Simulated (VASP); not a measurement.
# How the atoms sit in CoNiP

CoNiP, hexagonal, space group P6̄2m (No. 189), a = 5.664 Å and c = 3.206 Å. The picture shows the structure after relaxing cell and atoms with PBEsol+U in VASP.

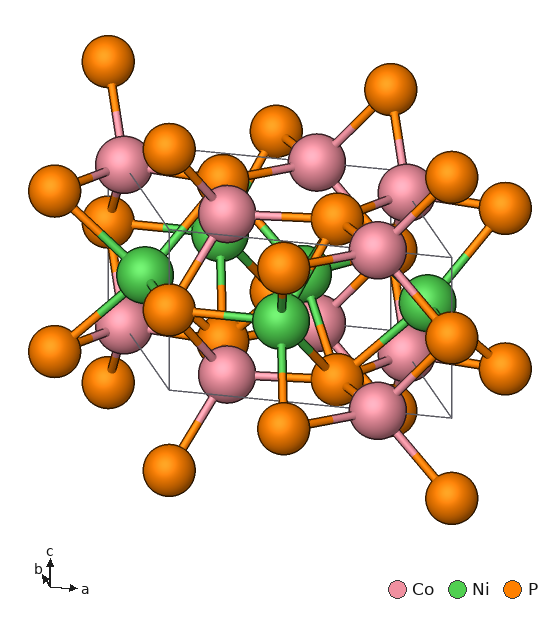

Thin lines mark the conventional cell. Atoms beyond the cell are drawn where they complete the neighbours of those inside.

Around each Co lie four P, at the corners of a distorted tetrahedron, 2.12–2.18 Å away. Each Ni has five P neighbours, one at 2.24 Å and four at 2.36 Å, at the corners of a square pyramid. The CoP₄ tetrahedra share edges and corners with one another. The NiP₅ square pyramids share edges and corners with one another. Taken together, the bonds run through the whole crystal in three dimensions.

The conventional cell holds 3 formula units in 89.1 Å³, which makes a density of 8.31 g/cm³. Whether CoNiP takes this structure at room conditions isn't tested here.

Measured cost: 58 s on 8 MPI ranks of Intel Xeon Platinum 8259CL at 2.50GHz (Skylake/Cascade Lake), shared host (VASP, cell relaxation, PBEsol+U, spin-polarised, CoNiP, 9 atoms, k-mesh 5×5×7, cutoff 400 eV).
